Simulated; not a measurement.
# Single-point calculation, with input and output: CH4BFMg

The run: single-point calculation of CH4BFMg. Method and program: RKS PBE-D4/def2-TZVPP.

The geometry comes from this level: PBE0-D4/def2-TZVP.

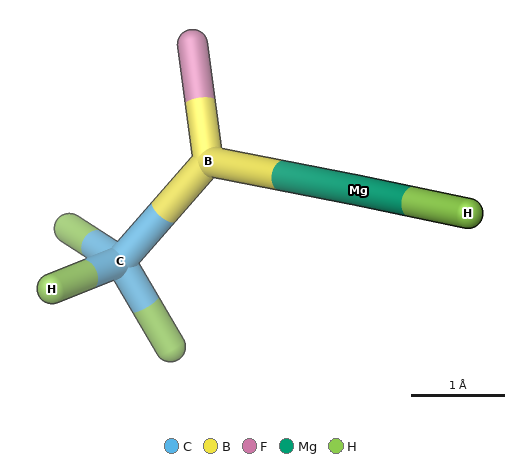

Fig. 1: The structure (stick view, seen at a tilt). Sticks mark near contacts.

## Input file
```yaml
crystal:
  periodic: [false, false, false]
  atoms:
    - {symbol: C, position_ang: [-0.002788, 1.311834, -0.697512]}
    - {symbol: B, position_ang: [0.970066, 0.649364, 0.337781]}
    - {symbol: F, position_ang: [1.895435, 1.463774, 0.869670]}
    - {symbol: Mg, position_ang: [0.958786, -1.553004, 1.087340]}
    - {symbol: H, position_ang: [-0.161595, 0.676919, -1.574429]}
    - {symbol: H, position_ang: [-0.989582, 1.401059, -0.221791]}
    - {symbol: H, position_ang: [0.309346, 2.309979, -1.020460]}
    - {symbol: H, position_ang: [0.939457, -3.181435, 1.629246]}
basis:
  gaussian: {orbitals: def2-TZVPP}
hamiltonian: {xc: pbe, dispersion: d4}
```

Hardware: 2 threads of Intel Xeon @ 2.50GHz, 11 GiB of memory available, shared host.

Launch command:
```bash
dft run in.yaml --threads 2 --pin off --events-out ev --progress --plain --max-ram 4352MiB
```

## The program's output
```
Functional definition: PBE
  name "PBE"
  cite "Perdew, Burke & Ernzerhof, Phys. Rev. Lett. 77, 3865 (1996) doi:10.1103/PhysRevLett.77.3865"
  parent pbe
  parameter kappa = 0.804
  parameter beta = 0.06672455060314922
  exchange = pbe_x(kappa = kappa, mu = beta*pi^2/3)
  correlation = pbe_c(beta = beta)
1029 factors; their error is unknown
mean field evaluation 1: about -9922.1735 eV, gradient 6.8e1 eV
mean field evaluation 2: about -9877.3710 eV, gradient 1.2e2 eV
mean field evaluation 4: about -9932.8281 eV, gradient 1.2e1 eV
mean field evaluation 8: about -9933.3190 eV, gradient 7.3e-2 eV
mean field evaluation 16: about -9933.2978 eV, gradient 3.7e-5 eV
mean field -9933.29780749 eV, -365.0419613942 hartree, gradient 3.7e-5 eV, S^2 0.000000; 0 other end points of the search recorded, 0 dependent functions left out
reference -9933.29786331 eV, -365.0419634455 hartree; 18, 18 occupied and 163, 163 virtual orbitals, 1029 factors
Total energy: -9933.41032896 eV, -365.0460964818 hartree
```

## Summary

| quantity | value |
| --- | --- |
| outcome | converged |
| total energy | −9933.4103 eV |
| mean-field energy | −9933.2979 eV |
| dispersion energy | −0.1125 eV |
| SCF solution under orbital rotations | stable |
| wall time | 1.9 s (CPU time 3.5 s) |
| peak memory | 0.2 GiB |
